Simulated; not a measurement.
**Run report: GaOF2 (charge −1), geometry relaxation**

GaOF2, charge −1, computed with RKS PBE-D4/def2-SVPD.

Figures and captions count atoms from 1; the log counts them from 0 in places.

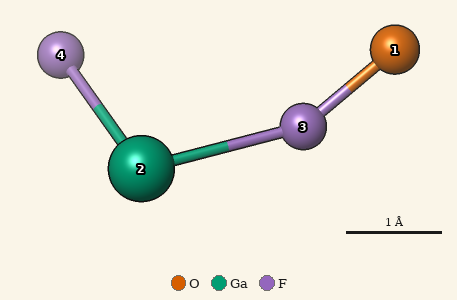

Fig. 1: The starting structure (ball-and-stick view, seen at a tilt; atoms are numbered from 1 in the order of the input). Sticks mark near contacts. Bond lengths as drawn: F–Ga 1.80 Å and F–O 1.26 Å.

**Input**
```yaml
crystal:
  periodic: [false, false, false]
  atoms:
    - {symbol: O, position_ang: [2.746751, -0.461191, 0.658063]}
    - {symbol: Ga, position_ang: [-0.136175, -0.044631, 0.070367]}
    - {symbol: F, position_ang: [1.548165, -0.634613, 0.310332]}
    - {symbol: F, position_ang: [0.168577, 1.197306, -1.197443]}
basis:
  gaussian: {orbitals: def2-SVPD}
total_charge: -1
hamiltonian: {xc: pbe, dispersion: d4}
relax: {f_tol: 0.03, max_steps: 250}
```

Machine: 2 threads of Arm Neoverse V2, 23 GiB of memory available, shared host.

Run as:
```bash
dft run in.yaml --threads 2 --pin off --events-out ev --progress --plain --max-ram 4352MiB
```

**What the program printed**
```
Functional definition: PBE
  name "PBE"
  cite "Perdew, Burke & Ernzerhof, Phys. Rev. Lett. 77, 3865 (1996) doi:10.1103/PhysRevLett.77.3865"
  parent pbe
  parameter kappa = 0.804
  parameter beta = 0.06672455060314922
  exchange = pbe_x(kappa = kappa, mu = beta*pi^2/3)
  correlation = pbe_c(beta = beta)
970 factors; their error is unknown
mean field evaluation 1: about -59823.9756 eV, gradient 6.0e1 eV
mean field evaluation 2: about -59809.4300 eV, gradient 1.1e2 eV
mean field evaluation 4: about -59829.3444 eV, gradient 1.2e1 eV
mean field evaluation 8: about -59829.6347 eV, gradient 1.9e-1 eV
mean field evaluation 16: about -59829.5941 eV, gradient 9.8e-4 eV
mean field -59829.59413772 eV, -2198.6970306059 hartree, gradient 3.3e-5 eV, S^2 0.000000; 0 other end points of the search recorded, 0 dependent functions left out
the calculation of the forces begins
reference -59829.59417582 eV, -2198.6970320061 hartree; 29, 29 occupied and 78, 78 virtual orbitals, 970 factors
relax step   1: F+E_penalty+E_count = -59829.66335085 eV  Δ(F+E_penalty+E_count) = +0.000e0 eV  max|allowed force component| = 1.090e1 eV/Å  Δτ_max = 0.0000 Å  (30 SCF iters, accepted)
these checks for a lower state are left out or cut short: starts, cluster_reference, orbital_swaps, neighbouring_geometries, increment
970 factors; their error is unknown
mean field -59830.87700266 eV, -2198.7441750226 hartree, gradient 1.4e-5 eV, S^2 0.000000; 0 other end points of the search recorded, 0 dependent functions left out
the calculation of the forces begins
reference -59830.87704127 eV, -2198.7441764415 hartree; 29, 29 occupied and 78, 78 virtual orbitals, 970 factors
relax step   2: F+E_penalty+E_count = -59830.94456470 eV  Δ(F+E_penalty+E_count) = -1.281e0 eV  max|allowed force component| = 4.234e0 eV/Å  Δτ_max = 0.1154 Å  (37 SCF iters, accepted)
these checks for a lower state are left out or cut short: starts, cluster_reference, orbital_swaps, neighbouring_geometries, increment
970 factors; their error is unknown
mean field evaluation 32: about -59831.2835 eV, gradient 2.3e-4 eV
mean field -59831.28350089 eV, -2198.7591135572 hartree, gradient 8.6e-6 eV, S^2 0.000000; 0 other end points of the search recorded, 0 dependent functions left out
the calculation of the forces begins
reference -59831.28354043 eV, -2198.7591150102 hartree; 29, 29 occupied and 78, 78 virtual orbitals, 970 factors
relax step   3: F+E_penalty+E_count = -59831.35070296 eV  Δ(F+E_penalty+E_count) = -4.061e-1 eV  max|allowed force component| = 1.706e0 eV/Å  Δτ_max = 0.2000 Å  (38 SCF iters, accepted)
these checks for a lower state are left out or cut short: starts, cluster_reference, orbital_swaps, neighbouring_geometries, increment
970 factors; their error is unknown
mean field -59831.40585920 eV, -2198.7636101423 hartree, gradient 1.1e-5 eV, S^2 0.000000; 0 other end points of the search recorded, 0 dependent functions left out
the calculation of the forces begins
reference -59831.40589942 eV, -2198.7636116203 hartree; 29, 29 occupied and 78, 78 virtual orbitals, 970 factors
relax step   4: F+E_penalty+E_count = -59831.47345388 eV  Δ(F+E_penalty+E_count) = -1.228e-1 eV  max|allowed force component| = 4.212e-1 eV/Å  Δτ_max = 0.1955 Å  (38 SCF iters, accepted)
these checks for a lower state are left out or cut short: starts, cluster_reference, orbital_swaps, neighbouring_geometries, increment
970 factors; their error is unknown
mean field -59831.38451545 eV, -2198.7628257737 hartree, gradient 8.3e-6 eV, S^2 0.000000; 0 other end points of the search recorded, 0 dependent functions left out
the calculation of the forces begins
reference -59831.38455578 eV, -2198.7628272558 hartree; 29, 29 occupied and 78, 78 virtual orbitals, 970 factors
relax step   5: F+E_penalty+E_count = -59831.45289571 eV  Δ(F+E_penalty+E_count) = +2.056e-2 eV  max|allowed force component| = 8.089e-1 eV/Å  Δτ_max = 0.1043 Å  (39 SCF iters, rejected (line search))
these checks for a lower state are left out or cut short: starts, cluster_reference, orbital_swaps, neighbouring_geometries, increment
970 factors; their error is unknown
mean field -59831.42177578 eV, -2198.7641950655 hartree, gradient 1.6e-5 eV, S^2 0.000000; 0 other end points of the search recorded, 0 dependent functions left out
the calculation of the forces begins
reference -59831.42181605 eV, -2198.7641965456 hartree; 29, 29 occupied and 78, 78 virtual orbitals, 970 factors
relax step   6: F+E_penalty+E_count = -59831.48912406 eV  Δ(F+E_penalty+E_count) = -1.567e-2 eV  max|allowed force component| = 7.414e-2 eV/Å  Δτ_max = 0.0499 Å  (33 SCF iters, accepted)
these checks for a lower state are left out or cut short: starts, cluster_reference, orbital_swaps, neighbouring_geometries, increment
970 factors; their error is unknown
mean field evaluation 64: about -59831.4261 eV, gradient 1.9e-5 eV
mean field -59831.42605284 eV, -2198.7643522448 hartree, gradient 1.9e-5 eV, S^2 0.000000; 0 other end points of the search recorded, 0 dependent functions left out
the calculation of the forces begins
reference -59831.42609328 eV, -2198.7643537309 hartree; 29, 29 occupied and 78, 78 virtual orbitals, 970 factors
relax step   7: F+E_penalty+E_count = -59831.49253642 eV  Δ(F+E_penalty+E_count) = -3.412e-3 eV  max|allowed force component| = 2.346e-2 eV/Å  Δτ_max = 0.0705 Å  (32 SCF iters, accepted)
these checks for a lower state are left out or cut short: starts, cluster_reference, orbital_swaps, neighbouring_geometries, increment
970 factors; their error is unknown
mean field -59831.42664355 eV, -2198.7643739528 hartree, gradient 1.3e-5 eV, S^2 0.000000; 0 other end points of the search recorded, 0 dependent functions left out
the calculation of the forces begins
reference -59831.42668400 eV, -2198.7643754395 hartree; 29, 29 occupied and 78, 78 virtual orbitals, 970 factors
relax step   8: F+E_penalty+E_count = -59831.49276840 eV  Δ(F+E_penalty+E_count) = -2.320e-4 eV  max|allowed force component| = 2.397e-2 eV/Å  Δτ_max = 0.0309 Å  (33 SCF iters, accepted)
```

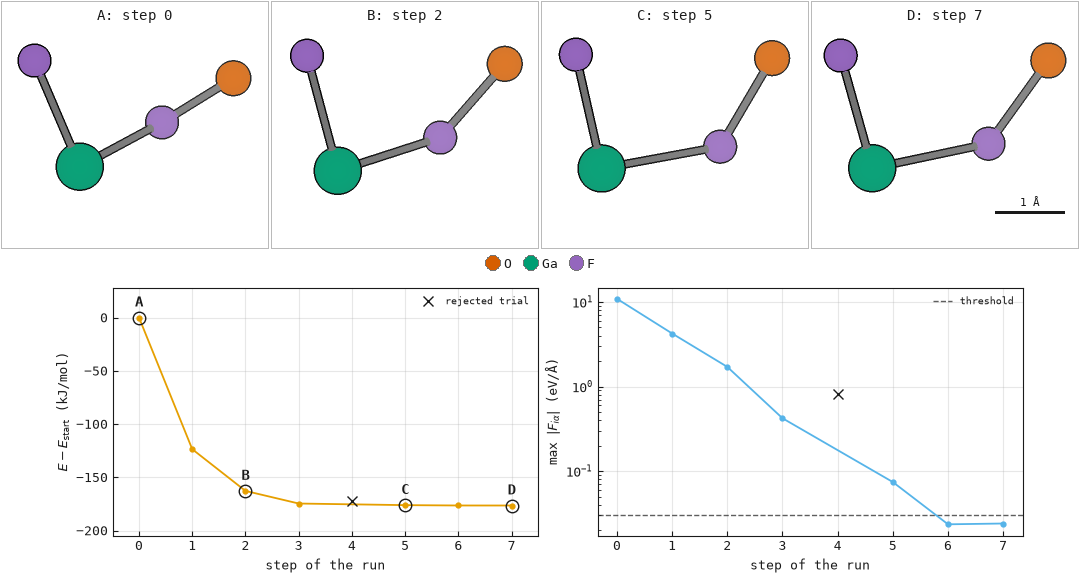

Fig. 2: Frames of the relaxation (ball-and-stick view, seen at a tilt) above the curves, on which the letters mark them (the first geometry is step 0 here and step 1 in the log).

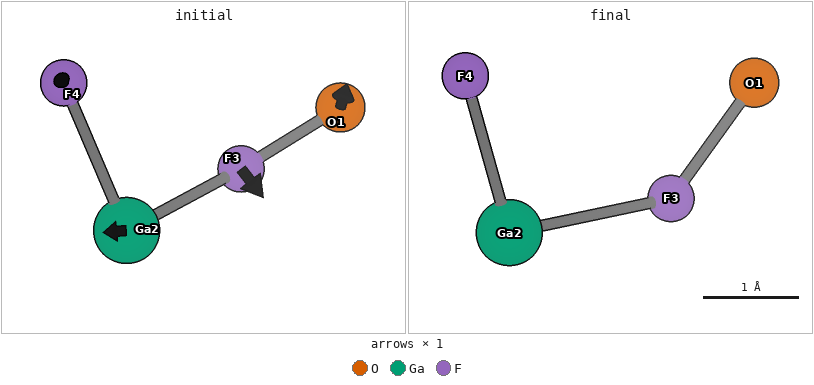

Fig. 3: Before (left) and after (right) the relaxation, at one scale (ball-and-stick view, seen at a tilt). The black arrows give the displacements, at true length. Over 7 geometry steps the energy falls by 176.5 kJ/mol. The largest force component goes from 11 to 0.024 eV/Å. The line search rejected the trial step at point 4 (counted from 0) and went back. The atom that moves furthest after the best rigid fit is F3 (0.39 Å). Largest moves by element: F 0.39 Å, O 0.30 Å, Ga 0.26 Å. Among the contacts that change: Ga2–F3 1.801 → 2.114 Å, O1–F3 1.260 → 1.551 Å, Ga2–F4 1.801 → 1.873 Å. Among the angles that change: O1–F3–Ga2 151.8° → 137.0°, F3–Ga2–F4 99.3° → 106.2°. (Atoms are counted from 1 in the order of the input.)

```
970 factors; their error is unknown
mean field -59831.42664355 eV, -2198.7643739528 hartree, gradient 1.3e-5 eV, S^2 0.000000; 1 other end points of the search recorded, 0 dependent functions left out
the calculation of the forces begins
reference -59831.42668400 eV, -2198.7643754395 hartree; 29, 29 occupied and 78, 78 virtual orbitals, 970 factors
Total energy: -59831.49280886 eV, -2198.7668054831 hartree
Atom 0 at     3.017705    -0.447929     0.520696 Å, force     0.020620     0.007755    -0.004117 eV/Å
Atom 1 at    -0.319202    -0.066933    -0.106543 Å, force     0.003819     0.007812    -0.005258 eV/Å
Atom 2 at     1.510302    -0.781085     0.674863 Å, force    -0.023975    -0.007513     0.003137 eV/Å
Atom 3 at     0.118512     1.352818    -1.247697 Å, force    -0.000465    -0.008054     0.006238 eV/Å
Dipole moment:    -1.276170    -0.078647    -0.053120 e Å
```

**Trajectory as extended XYZ (Å, eV, eV/Å), 8 frames, from step=1 to step=8**
```
4
Properties=species:S:1:pos:R:3:forces:R:3 step=1 energy=-59829.66335
O     2.7468   -0.4612    0.6581   10.9000   1.5718   3.0458
Ga   -0.1362   -0.0446    0.0704   -3.9842   0.1700   0.4960
F     1.5482   -0.6346    0.3103   -7.2460  -2.7951  -2.5030
F     0.1686    1.1973   -1.1974    0.3302   1.0532  -1.0388
4
Properties=species:S:1:pos:R:3:forces:R:3 step=2 energy=-59830.94456
O     2.8617   -0.4521    0.6549    4.2338   0.7295   0.9112
Ga   -0.2351   -0.0474    0.0492   -1.9450   0.2347   0.0565
F     1.5240   -0.6693    0.3488   -2.3798  -1.4693  -0.5096
F     0.1767    1.2256   -1.2115    0.0910   0.5050  -0.4581
4
Properties=species:S:1:pos:R:3:forces:R:3 step=3 energy=-59831.35070
O     2.9167   -0.4048    0.5337    1.7056   0.3940  -0.0230
Ga   -0.2893   -0.0842   -0.0275   -0.8325   0.2739  -0.2563
F     1.4796   -0.7282    0.5347   -0.8297  -0.7894   0.3755
F     0.2203    1.2741   -1.1996   -0.0433   0.1215  -0.0961
4
Properties=species:S:1:pos:R:3:forces:R:3 step=4 energy=-59831.47345
O     2.9514   -0.3836    0.4165   -0.2231  -0.0942   0.0842
Ga   -0.3128   -0.1243   -0.1128   -0.0554   0.2745  -0.2284
F     1.4496   -0.7600    0.7252    0.4212  -0.0079   0.0279
F     0.2391    1.3247   -1.1876   -0.1426  -0.1725   0.1163
4
Properties=species:S:1:pos:R:3:forces:R:3 step=5 energy=-59831.45290 accepted=F
O     2.9632   -0.4099    0.4464    0.2257   0.0458  -0.0341
Ga   -0.3121   -0.0574   -0.1602   -0.1597  -0.8089   0.6304
F     1.5242   -0.8164    0.7713   -0.3378   0.0383  -0.0554
F     0.1521    1.3407   -1.2163    0.2717   0.7249  -0.5409
4
Properties=species:S:1:pos:R:3:forces:R:3 step=6 energy=-59831.48912
O     2.9658   -0.4086    0.4437    0.0073  -0.0192   0.0211
Ga   -0.3120   -0.1026   -0.1255   -0.0593   0.0118  -0.0155
F     1.4801   -0.7681    0.7274    0.0741  -0.0188   0.0193
F     0.1935    1.3362   -1.2042   -0.0221   0.0262  -0.0249
4
Properties=species:S:1:pos:R:3:forces:R:3 step=7 energy=-59831.49254
O     3.0050   -0.4382    0.4943   -0.0175  -0.0068   0.0074
Ga   -0.3203   -0.0811   -0.1161    0.0136   0.0235  -0.0143
F     1.5008   -0.7737    0.6963    0.0203  -0.0006  -0.0029
F     0.1418    1.3498   -1.2332   -0.0163  -0.0160   0.0097
4
Properties=species:S:1:pos:R:3:forces:R:3 step=8 energy=-59831.49277
O     3.0177   -0.4479    0.5207    0.0206   0.0078  -0.0041
Ga   -0.3192   -0.0669   -0.1065    0.0038   0.0078  -0.0053
F     1.5103   -0.7811    0.6749   -0.0240  -0.0075   0.0031
F     0.1185    1.3528   -1.2477   -0.0005  -0.0081   0.0062
```

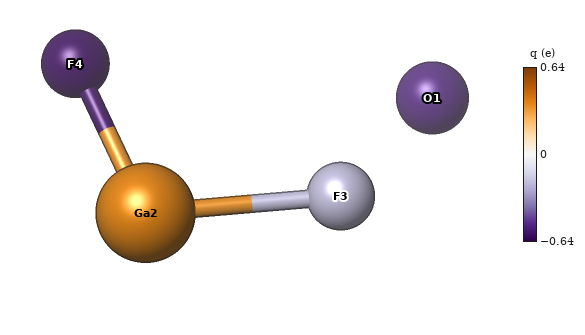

Fig. 4: Mulliken charges, as the colour of each atom (ball-and-stick view, seen at a tilt; atoms are numbered from 1 in the order of the input). By element: O −0.55, Ga +0.37 and F −0.61 to −0.21 e.

**Summary**

- outcome: converged
- total energy: −59831.4928 eV
- mean-field energy: −59831.4267 eV
- dispersion energy: −0.0661 eV
- SCF solution under orbital rotations: stable
- largest force (length of the vector) at the end: 0.025 eV/Å
- wall time: 14 s (CPU time 27 s)
- peak memory: 0.14 GiB
